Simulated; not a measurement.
# Relaxation around Sb on the P site in AlP

Sb on the P site in AlP, a crystal with space group F4̄3m: neutral, in a supercell of 54 atoms. The atoms were relaxed with r²SCAN.

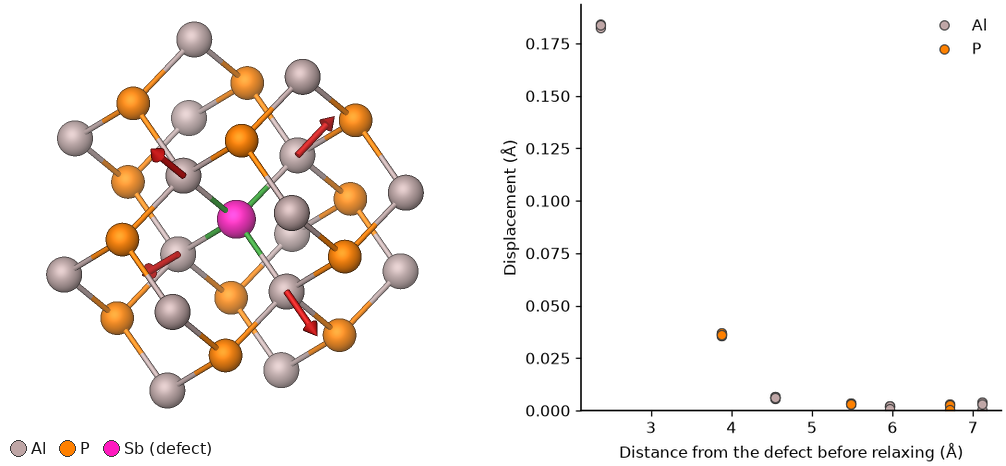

Left: the surroundings of the defect before relaxing, with arrows 8 times as long as the displacements. Right: how far each other atom moves.

The nearest neighbours of the Sb atom are four Al. Their distance from it grows from 2.37 to 2.56 Å on average. The largest displacement of another atom is 0.18 Å; beyond 5.8 Å, half the shortest distance between a defect and its periodic image, no atom moves by more than 0.01 Å.

Measured cost: 3.6 min on 4 threads of Arm Neoverse V1, shared host (relaxation of atoms, r2SCAN, Al27SbP26, 54 atoms, k-mesh 2×2×2, cutoff 500 eV).
